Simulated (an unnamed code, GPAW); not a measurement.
# What a zero-field muon signal says of the site in ZnF2

Positive muons stop in ZnF2. The zero-field polarisation below is simulated for a site relaxed by PBE, from the dipoles of the nearest spin-1/2 nuclei alone.

Zero field, powder, muon with the nuclei of the cluster table alone, static positions. The muon polarisation, P(t) by time:

```csv
time (μs),"muon polarisation, P(t)"
0,1.000
2,0.703
4,0.311
6,0.231
8,0.251
10,0.426
12,0.649
14,0.570
```

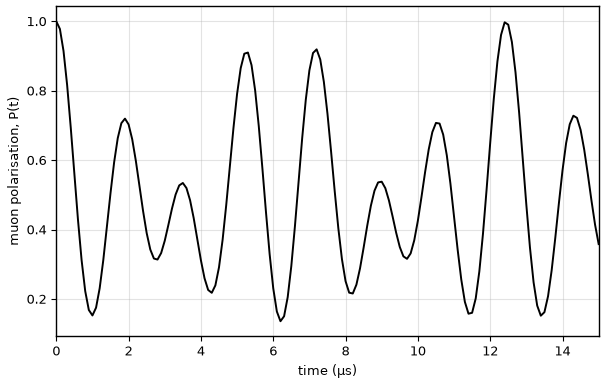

Muon polarisation, P(t) against time.

**Question.** Which nuclei are coupled to the muon, and how far away are they?

The cluster is ¹⁹F at 1.15 Å and ¹⁹F at 1.15 Å. The muon's nearest atoms: F 1.15 Å, F 1.15 Å, Zn 2.42 Å, Zn 2.42 Å. Other geometries may fit nearly as well.

Wall times in the study that this comes from, which may hold more runs than are used here (Zn8HF16, 25 atoms, k-mesh 2×2×1), on shared hosts:

| program | run | level | charge | cutoff | hardware | runs | wall time |
| --- | --- | --- | --- | --- | --- | --- | --- |
| unnamed code | relaxation of atoms | PBE | +1 | 420 eV | 4 threads of Arm Neoverse V1 | 2 | 16 to 29 s each |
| unnamed code | relaxation of atoms | PBE, spin-polarised | 0 | 420 eV | 4 threads of Arm Neoverse V1 | 2 | 24 to 35 s each |

[Logs are printed without paths, hosts, clocks, repeated set-up lines and the standing remarks that a program may print on its own settings, such as how far it seeks lower states.]

[Hosts, paths, dates, database ids (printed as entryN), source tags and the programs' standing remarks are cut or masked in the printed files.]
